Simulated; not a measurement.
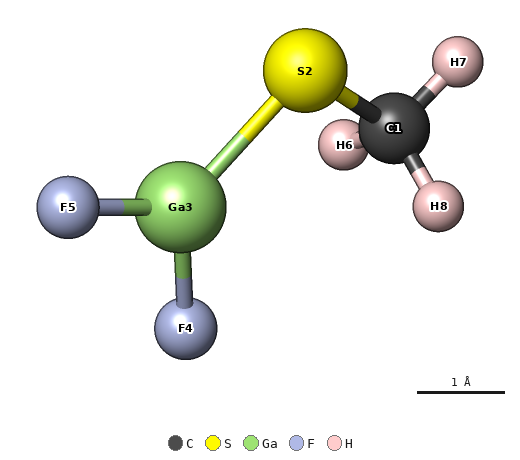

*The input geometry (ball-and-stick view, seen at a tilt; atoms are numbered from 1 in the order of the input). Sticks mark near contacts.*

## Single-point calculation, with input and output: CH$_{3}$F$_{2}$GaS (charge −2)

- system: CH$_{3}$F$_{2}$GaS, charge −2
- method: RKS wB97/def2-TZVPP

Some settings of this run were made unusual or wrong on purpose. The geometry comes from this level: PBE0-D4/def2-TZVP.

### The program's output
```
Functional definition: wB97
  name "wB97"
  cite "Chai & Head-Gordon, J. Chem. Phys. 128, 084106 (2008) doi:10.1063/1.2834918"
  cite "Becke, J. Chem. Phys. 107, 8554 (1997) doi:10.1063/1.475007"
  parameter omega = 0.4/bohr
  parameter cx1 = 1.13116
  parameter cx2 = -2.74915
  parameter cx3 = 12.0900
  parameter cx4 = -5.71642
  parameter css1 = -2.55352
  parameter css2 = 11.8926
  parameter css3 = -26.9452
  parameter css4 = 17.0927
  parameter cos1 = 3.99051
  parameter cos2 = -17.0066
  parameter cos3 = 1.07292
  parameter cos4 = 8.88211
  # The coefficients of nought are those of the uniform gas.
  exchange = spin_sum(e_x_unif_sr(omega)*poly(b97_u_x, 1, cx1, cx2, cx3, cx4)) + exact_x_lr(omega)
  correlation = spin_sum(e_c_pw_same_spin*poly(b97_u_same, 1, css1, css2, css3, css4))
      + integral(e_c_pw_opposite_spin*poly(b97_u_opposite, 1, cos1, cos2, cos3, cos4))
1321 factors; their error is unknown
372 factors; integrals over basis functions are off by at most 1.8e-5 eV
mean field evaluation 1: about -69723.6780 eV, gradient 5.0e1 eV
mean field evaluation 2: about -69722.0896 eV, gradient 6.9e1 eV
mean field evaluation 4: about -69730.5480 eV, gradient 2.9e0 eV
mean field evaluation 8: about -69730.6596 eV, gradient 4.5e-1 eV
mean field evaluation 16: about -69730.6450 eV, gradient 3.9e-3 eV
mean field -69730.64500785 eV, -2562.5539389097 hartree, gradient 8.8e-5 eV, S^2 0.000000; 0 other end points of the search recorded, 0 dependent functions left out
reference -69730.64499736 eV, -2562.5539385241 hartree; 38, 38 occupied and 187, 187 virtual orbitals, 1321 factors
Total energy: -69730.64499736 eV, -2562.5539385241 hartree
```

This output came from the following input.

### Input
```yaml
crystal:
  periodic: [false, false, false]
  atoms:
    - {symbol: C, position_ang: [-0.493918, -0.835999, 1.001404]}
    - {symbol: S, position_ang: [0.777904, 0.471511, 0.985806]}
    - {symbol: Ga, position_ang: [0.685090, 1.063497, -1.088010]}
    - {symbol: F, position_ang: [-0.409097, 0.286088, -2.202707]}
    - {symbol: F, position_ang: [1.661049, 2.315313, -1.795058]}
    - {symbol: H, position_ang: [-0.262081, -1.625938, 0.290951]}
    - {symbol: H, position_ang: [-0.477729, -1.246283, 2.010557]}
    - {symbol: H, position_ang: [-1.481219, -0.428189, 0.797056]}
basis:
  gaussian: {orbitals: def2-TZVPP, point_charges: [{charge: -1.00, position_ang: [5.189, 0.340, -0.336]}]}
total_charge: -2
hamiltonian: {xc: {name: wB97}}
```

Launch command:
```bash
dft run in.yaml --threads 4 --pin off --events-out ev --progress --plain --max-ram 10444MiB
```

### What the run reported

| quantity | value |
| --- | --- |
| outcome | converged |
| total energy | −69730.6450 eV |
| SCF solution under orbital rotations | stable |
| hardware | 4 threads of AMD EPYC, 15 GiB of memory available, shared host |
| wall time | 1.9 s (CPU time 7 s) |
| peak memory | 0.48 GiB |

A setting was made wrong on purpose: charge. The run converged all the same; its numbers are those of the faulty input and shouldn't be used.
